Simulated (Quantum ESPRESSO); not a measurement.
## Angle-resolved view of the (001) face of hcp Mg (6-atom slab)

How far below the vacuum do the levels of the (001) face of hcp Mg (6-atom slab) lie, and where along the normal do they sit?

What experiments report for this system:
- Work function, clean Mg(0001) work function: 3.84 eV (clean Mg surface, quoted literature value; literature value quoted for comparison; surface orientation of the measured sample not stated explicitly). Quoted in “O adsorption and incipient oxidation of the Mg(0001) surface”, 2003, arxiv:cond-mat/0307038.
- Relaxation, expansion of first interlayer distance relative to bulk spacing: 1.7 % (clean Mg(0001), quoted literature value; literature value quoted for comparison; temperature not stated). Quoted in “O adsorption and incipient oxidation of the Mg(0001) surface”, 2003, arxiv:cond-mat/0307038.

Calculated with Quantum ESPRESSO 7.5; DFT, PBEsol, plane waves, ultrasoft GBRV pseudopotentials, scalar-relativistic.

## 1. Starting point

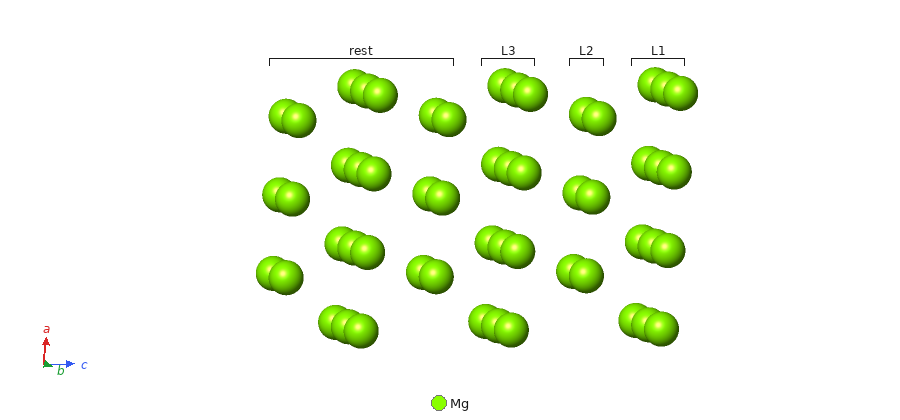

The cell as given, from the side, with the c axis across the page (magnesium green). 3×2×1 cells are drawn. Some periodic images of atoms are drawn too.

The cell holds 6 atoms: 6 Mg. Cell: a = 3.209 Å, b = 3.209 Å, c = 27.029 Å, α = 90.0°, β = 90.0°, γ = 60.0°. It derives from Mg. How the cell was made: stoichiometric; both faces alike; layers: 6. Regions: L1, 1 atom (1 Mg); L2, 1 atom (1 Mg); L3, 1 atom (1 Mg); rest, 3 atoms (3 Mg). Vacuum lies along c.

## 2. Relaxing the atoms

Levels and vacuum steps follow bond lengths, so the atoms are relaxed first. 2 atoms are held to stand for the bulk.

The input, relax.in:

```
&control
  calculation = 'relax'
  prefix = 'pes'
  outdir = './tmp'
  pseudo_dir = './pp'
  tprnfor = .true.
  nstep = 45
  forc_conv_thr = 0.00117
/
&system
  ibrav = 0
  nat = 6
  ntyp = 1
  ecutwfc = 40.0
  ecutrho = 200.0
  occupations = 'smearing'
  nbnd = 38
  smearing = 'fd'
  degauss = 0.00367
/
&electrons
  conv_thr = 3.6e-08
  mixing_beta = 0.3
  electron_maxstep = 120
  mixing_mode = 'local-TF'
/
&ions
/
ATOMIC_SPECIES
Mg 24.3050 mg_pbesol_v1.4.uspp.F.UPF
CELL_PARAMETERS angstrom
 3.209000000 0.000000000 0.000000000
 1.604500000 2.779075521 0.000000000
 0.000000000 0.000000000 27.028540000
ATOMIC_POSITIONS crystal
Mg 0.000000000 0.000000000 0.741014498
Mg 0.666666667 0.666666667 0.644608699
Mg 0.000000000 0.000000000 0.548202900 0 0 0
Mg 0.666666667 0.666666667 0.451797100 0 0 0
Mg 0.000000000 0.000000000 0.355391301
Mg 0.666666667 0.666666667 0.258985502
K_POINTS automatic
12 12 1 0 0 0
```

Started as:

```
OMP_NUM_THREADS=1 mpirun -n 4 pw.x -nk 4 -in relax.in > relax.out
```

The log of the run:

```text
Program PWSCF v.7.5 starts

     This program is part of the open-source Quantum ESPRESSO suite
     for quantum simulation of materials; please cite
         "P. Giannozzi et al., J. Phys.:Condens. Matter 21 395502 (2009);
         "P. Giannozzi et al., J. Phys.:Condens. Matter 29 465901 (2017);
         "P. Giannozzi et al., J. Chem. Phys. 152 154105 (2020);
          URL
     in publications or presentations arising from this work. More details at

     Parallel version (MPI & OpenMP), running on       4 processor cores
     Number of MPI processes:                 4
     Threads/MPI process:                     1

     MPI processes distributed on     1 nodes
     405976 MiB available memory on the printing compute node when the environment starts

     Current dimensions of program PWSCF are:
     Max number of different atomic species (ntypx) = 10
     Max number of k-points (npk) =  40000
     Max angular momentum in pseudopotentials (lmaxx) =  4
     Message from routine setup:
     using ibrav=0 with symmetry is DISCOURAGED, use correct ibrav instead

     K-points division:     npool     =       4
     Subspace diagonalization in iterative solution of the eigenvalue problem:
     a serial algorithm will be used

     G-vector sticks info
     --------------------
     sticks:   dense  smooth     PW     G-vecs:    dense   smooth      PW
     Sum         511     409    121                77827    55537    9823

     Using Slab Decomposition

     bravais-lattice index     =            0
     lattice parameter (alat)  =       6.0641  a.u.
     unit-cell volume          =    1626.6318 (a.u.)^3
     number of atoms/cell      =            6
     number of atomic types    =            1
     number of electrons       =        60.00
     number of Kohn-Sham states=           38
     kinetic-energy cutoff     =      40.0000  Ry
     charge density cutoff     =     200.0000  Ry
     scf convergence threshold =      3.6E-08
     mixing beta               =       0.3000
     number of iterations used =            8  local-TF  mixing
     energy convergence thresh.=      1.0E-04
     force convergence thresh. =      1.2E-03
     Exchange-correlation= SLA  PW   PSX  PSC
                           (   1   4  10   8   0   0   0)
     nstep                     =           45

     celldm(1)=   6.064131  celldm(2)=   0.000000  celldm(3)=   0.000000
     celldm(4)=   0.000000  celldm(5)=   0.000000  celldm(6)=   0.000000

     crystal axes: (cart. coord. in units of alat)
               a(1) = (   1.000000   0.000000   0.000000 )
               a(2) = (   0.500000   0.866025   0.000000 )
               a(3) = (   0.000000   0.000000   8.422730 )

     reciprocal axes: (cart. coord. in units 2 pi/alat)
               b(1) = (  1.000000 -0.577350  0.000000 )
               b(2) = (  0.000000  1.154701  0.000000 )
               b(3) = (  0.000000  0.000000  0.118726 )

     PseudoPot. # 1 for Mg read from file:
     ./pp/mg_pbesol_v1.4.uspp.F.UPF
     Pseudo is Ultrasoft, Zval = 10.0
     Generated by new atomic code, or converted to UPF format
     Using radial grid of  821 points,  7 beta functions with:
                l(1) =   0
                l(2) =   0
                l(3) =   0
                l(4) =   1
                l(5) =   1
                l(6) =   2
                l(7) =   2
     Q(r) pseudized with  8 coefficients,  rinner =    1.200   1.200   1.200
                                                       1.200   1.200

     atomic species   valence    mass     pseudopotential
     Mg               10.00    24.30500     Mg( 1.00)

     12 Sym. Ops., with inversion, found ( 6 have fractional translation)

   Cartesian axes

     site n.     atom                  positions (alat units)
         1        Mg     tau(   1) = (   0.0000000   0.0000000   6.2413649  )
         2        Mg     tau(   2) = (   1.0000000   0.5773503   5.4293649  )
         3        Mg     tau(   3) = (   0.0000000   0.0000000   4.6173649  )
         4        Mg     tau(   4) = (   1.0000000   0.5773503   3.8053649  )
         5        Mg     tau(   5) = (   0.0000000   0.0000000   2.9933649  )
         6        Mg     tau(   6) = (   1.0000000   0.5773503   2.1813649  )

     number of k points=    19  Fermi-Dirac smearing, width (Ry)=  0.0037
                       cart. coord. in units 2pi/alat
        k(    1) = (   0.0000000   0.0000000   0.0000000), wk =   0.0138889
        k(    2) = (   0.0000000   0.0962250   0.0000000), wk =   0.0833333
        k(    3) = (   0.0000000   0.1924501   0.0000000), wk =   0.0833333
        k(    4) = (   0.0000000   0.2886751   0.0000000), wk =   0.0833333
        k(    5) = (   0.0000000   0.3849002   0.0000000), wk =   0.0833333
        k(    6) = (   0.0000000   0.4811252   0.0000000), wk =   0.0833333
        k(    7) = (   0.0000000  -0.5773503   0.0000000), wk =   0.0416667
        k(    8) = (   0.0833333   0.1443376   0.0000000), wk =   0.0833333
        k(    9) = (   0.0833333   0.2405626   0.0000000), wk =   0.1666667
        k(   10) = (   0.0833333   0.3367877   0.0000000), wk =   0.1666667
        k(   11) = (   0.0833333   0.4330127   0.0000000), wk =   0.1666667
        k(   12) = (   0.0833333  -0.6254628   0.0000000), wk =   0.1666667
        k(   13) = (   0.1666667   0.2886751   0.0000000), wk =   0.0833333
        k(   14) = (   0.1666667   0.3849002   0.0000000), wk =   0.1666667
        k(   15) = (   0.1666667  -0.6735753   0.0000000), wk =   0.1666667
        k(   16) = (   0.1666667  -0.5773503   0.0000000), wk =   0.0833333
        k(   17) = (   0.2500000  -0.7216878   0.0000000), wk =   0.0833333
        k(   18) = (   0.2500000  -0.6254628   0.0000000), wk =   0.1666667
        k(   19) = (   0.3333333  -0.5773503   0.0000000), wk =   0.0277778

     Dense  grid:    77827 G-vectors     FFT dimensions: (  27,  27, 240)

     Smooth grid:    55537 G-vectors     FFT dimensions: (  27,  27, 216)

     Estimated max dynamical RAM per process >     148.21 MB

     Estimated total dynamical RAM >     535.84 MB

     Initial potential from superposition of free atoms

     starting charge      58.1986, renormalised to      60.0000

     negative rho (up, down):  6.024E-04 0.000E+00
     Starting wfcs are   30 randomized atomic wfcs +    8 random wfcs

     total cpu time spent up to now is        1.1 secs

     per-process dynamical memory:    73.9 Mb

     Self-consistent Calculation

     iteration #  1     ecut=    40.00 Ry     beta= 0.30
     Davidson diagonalization with overlap
     ethr =  1.00E-02,  avg # of iterations =  8.1

[...]
Mg               0.6666666670        0.6666666670        0.4517971000    0   0   0
Mg               0.0000000000        0.0000000000        0.3571254029
Mg               0.6666666670        0.6666666670        0.2597626709

     XML data file
     NEW-OLD atomic charge density approx. for the potential

[...]
per-process dynamical memory:   121.2 Mb

     Self-consistent Calculation

[...]
End of self-consistent calculation

[...]
k = 0.0000 0.3849 0.0000 (  6962 PWs)   bands (ev):

[...]
k = 0.0000 0.4811 0.0000 (  6962 PWs)   bands (ev):

[...]
k = 0.0000-0.5774 0.0000 (  6976 PWs)   bands (ev):

[...]
k = 0.0833 0.1443 0.0000 (  6930 PWs)   bands (ev):

[...]
k = 0.0833 0.2406 0.0000 (  6927 PWs)   bands (ev):

[...]
k = 0.0833 0.3368 0.0000 (  6921 PWs)   bands (ev):

[...]
k = 0.0833 0.4330 0.0000 (  6950 PWs)   bands (ev):

[...]
k = 0.0833-0.6255 0.0000 (  6958 PWs)   bands (ev):

[...]
2.3301   3.2369   3.3848   4.2649   4.6862   5.7548

          k = 0.1667 0.2887 0.0000 (  6914 PWs)   bands (ev):

[...]
4.8662   5.5611   5.9026   5.9317   6.1169   6.2526

          k = 0.1667 0.3849 0.0000 (  6949 PWs)   bands (ev):

[...]
3.8742   4.4058   4.4821   5.1395   5.1943   5.3810

          k = 0.1667-0.6736 0.0000 (  6975 PWs)   bands (ev):

[...]
2.8778   3.4257   3.8645   4.3534   4.5139   5.2482

          k = 0.1667-0.5774 0.0000 (  6974 PWs)   bands (ev):

[...]
2.8426   2.9054   3.8844   4.1225   4.9174   5.0040

          k = 0.2500-0.7217 0.0000 (  6982 PWs)   bands (ev):

[...]
3.4106   3.4460   3.7733   3.8655   3.9952   4.9204

          k = 0.2500-0.6255 0.0000 (  7016 PWs)   bands (ev):

   -74.3939 -74.3939 -74.1451 -74.1448 -74.1437 -74.1437 -41.3744 -41.3744
   -41.3489 -41.3489 -41.3426 -41.3426 -41.1190 -41.1182 -41.1147 -41.1130
   -41.1112 -41.1097 -41.1070 -41.1054 -41.1048 -41.1035 -41.0999 -41.0992
    -0.3454   0.0376   0.6521   1.1479   1.3907   1.5012   2.3048   2.5335
     2.5917   2.9667   3.2277   3.9920   4.1627   4.3152

          k = 0.3333-0.5774 0.0000 (  7026 PWs)   bands (ev):

   -74.3938 -74.3938 -74.1449 -74.1449 -74.1437 -74.1437 -41.3743 -41.3743
   -41.3463 -41.3463 -41.3462 -41.3462 -41.1172 -41.1172 -41.1155 -41.1120
   -41.1115 -41.1115 -41.1076 -41.1066 -41.1051 -41.1051 -41.0998 -41.0998
     1.0305   1.0454   1.0454   1.3842   1.3842   1.3993   1.9283   1.9283
     2.0036   2.7674   3.3891   3.3891   3.8072   4.3257

     the Fermi energy is     1.5058 ev

!    total energy              =    -750.64948702 Ry
[...]
smearing contrib. (-TS)   =      -0.00230745 Ry
     internal energy E=F+TS    =    -750.64717957 Ry

     The total energy is F=E-TS. E is the sum of the following terms:
     one-electron contribution =   -2876.85966264 Ry
     hartree contribution      =    1415.73911522 Ry
     xc contribution           =     -99.42251717 Ry
     ewald contribution        =     809.89588502 Ry

     convergence has been achieved in  10 iterations

     Forces acting on atoms (cartesian axes, Ry/au):

     atom    1 type  1   force =     0.00000000    0.00000000   -0.00194443
     atom    2 type  1   force =     0.00000000    0.00000000    0.00093695
     atom    3 type  1   force =     0.00000000    0.00000000   -0.00243423
     atom    4 type  1   force =     0.00000000    0.00000000    0.00243423
     atom    5 type  1   force =     0.00000000    0.00000000   -0.00093695
     atom    6 type  1   force =     0.00000000    0.00000000    0.00194443

     Total force =     0.003052     Total SCF correction =     0.000053
     Energy error            =      2.8E-05 Ry
     Gradient error          =      1.9E-03 Ry/Bohr

     number of scf cycles    =   9
     number of bfgs steps    =   8

     energy             old  =    -750.6494588175 Ry
     energy             new  =    -750.6494870235 Ry

     CASE: energy            _new < energy            _old

     new trust radius        =       0.0052812394 bohr
     new conv_thr            =       0.0000000004 Ry

ATOMIC_POSITIONS (crystal)
Mg               0.0000000000        0.0000000000        0.7401339305
Mg               0.6666666670        0.6666666670        0.6427748943
Mg               0.0000000000        0.0000000000        0.5482029000    0   0   0
Mg               0.6666666670        0.6666666670        0.4517971000    0   0   0
Mg               0.0000000000        0.0000000000        0.3572251057
Mg               0.6666666670        0.6666666670        0.2598660695

     XML data file
     NEW-OLD atomic charge density approx. for the potential

[...]
per-process dynamical memory:   121.2 Mb

     Self-consistent Calculation

     iteration #  1     ecut=    40.00 Ry     beta= 0.30
     Davidson diagonalization with overlap
     ethr =  1.00E-06,  avg # of iterations =  3.0

     negative rho (up, down):  1.884E-05 0.000E+00

     total cpu time spent up to now is      234.2 secs

     total energy              =    -750.64950513 Ry
     estimated scf accuracy    <       0.00039012 Ry

     iteration #  2     ecut=    40.00 Ry     beta= 0.30
     Davidson diagonalization with overlap
     ethr =  6.50E-07,  avg # of iterations =  1.0

     negative rho (up, down):  8.424E-06 0.000E+00

     total cpu time spent up to now is      236.6 secs

     total energy              =    -750.64948887 Ry
     estimated scf accuracy    <       0.00022043 Ry

     iteration #  3     ecut=    40.00 Ry     beta= 0.30
     Davidson diagonalization with overlap
     ethr =  3.67E-07,  avg # of iterations =  1.0

     negative rho (up, down):  8.520E-06 0.000E+00

     total cpu time spent up to now is      238.9 secs

     total energy              =    -750.64949721 Ry
     estimated scf accuracy    <       0.00000148 Ry

     iteration #  4     ecut=    40.00 Ry     beta= 0.30
     Davidson diagonalization with overlap
     ethr =  2.47E-09,  avg # of iterations =  1.4

     negative rho (up, down):  9.322E-06 0.000E+00

     total cpu time spent up to now is      241.5 secs

     total energy              =    -750.64949693 Ry
     estimated scf accuracy    <       0.00000093 Ry

     iteration #  5     ecut=    40.00 Ry     beta= 0.30
     Davidson diagonalization with overlap
     ethr =  1.55E-09,  avg # of iterations =  2.0

     negative rho (up, down):  1.284E-05 0.000E+00

     total cpu time spent up to now is      244.0 secs

     total energy              =    -750.64949706 Ry
     estimated scf accuracy    <       0.00000014 Ry

     iteration #  6     ecut=    40.00 Ry     beta= 0.30
     Davidson diagonalization with overlap
     ethr =  2.29E-10,  avg # of iterations =  1.9

     negative rho (up, down):  1.610E-05 0.000E+00

     total cpu time spent up to now is      246.5 secs

     total energy              =    -750.64949710 Ry
     estimated scf accuracy    <       0.00000004 Ry

     iteration #  7     ecut=    40.00 Ry     beta= 0.30
     Davidson diagonalization with overlap
     ethr =  7.33E-11,  avg # of iterations =  1.9

     negative rho (up, down):  2.220E-05 0.000E+00

     total cpu time spent up to now is      249.0 secs

     total energy              =    -750.64949710 Ry
     estimated scf accuracy    <       0.00000002 Ry

     iteration #  8     ecut=    40.00 Ry     beta= 0.30
     Davidson diagonalization with overlap
     ethr =  3.88E-11,  avg # of iterations =  2.2

     negative rho (up, down):  2.328E-05 0.000E+00

     total cpu time spent up to now is      251.6 secs

     total energy              =    -750.64949710 Ry
     estimated scf accuracy    <          5.6E-10 Ry
```

Wall time 6.4 min (4 MPI ranks of Arm Neoverse V2, shared host); 26 min of CPU time.

Relaxation path:

```tsv
step	energy less that of the first step (eV)	largest force (eV/Å)
1	0.0000	0.0677
2	-0.0002	0.0657
3	-0.0004	0.0609
4	-0.0007	0.0563
5	-0.0011	0.0492
6	-0.0017	0.0392
7	-0.0024	0.0351
8	-0.0031	0.0441
9	-0.0035	0.0626
10	-0.0036	0.0662
11	-0.0038	0.0687
12	-0.0041	0.0713
13	-0.0046	0.0749
14	-0.0052	0.0784
15	-0.0059	0.0832
```

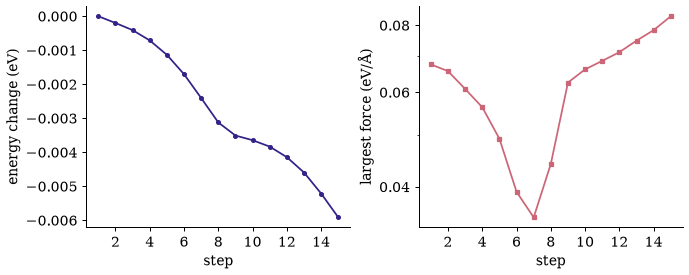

Energy and largest force along the relaxation.

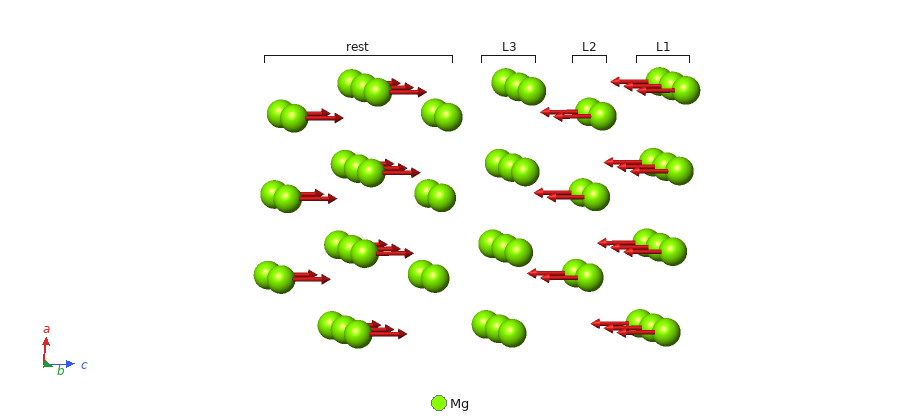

Displacements in the relaxation, exaggerated; the longest in the cell stands for 0.06 Å. 3×2×1 cells are drawn. Some periodic images of atoms are drawn too.

The atoms that moved most (Å):

```tsv
atom	dx	dy	dz	length
Mg6	0.000	0.000	0.064	0.064
Mg1	0.000	0.000	-0.064	0.064
Mg2	0.000	0.000	-0.064	0.064
Mg5	0.000	0.000	0.064	0.064
```

This step gave:

```
free energy  : -10213.1090 eV
Fermi energy : 1.494 eV
```

The relaxation ends 1.0 meV an atom lower, with a reported largest force of 0.083 eV/Å.

(Part 1 of 3 ends here.)

[Logs are printed without paths, hosts, clocks, repeated set-up lines and the standing remarks that a program may print on its own settings, such as how far it seeks lower states.]

[Hosts, paths, dates, database ids (printed as entryN), source tags and the programs' standing remarks are cut or masked in the printed files.]

[Maps of the electrostatic potential energy from the unnamed code leave out the sawtooth potential of an applied field or a dipole correction, so their vacuum need not be flat; work functions include it.]
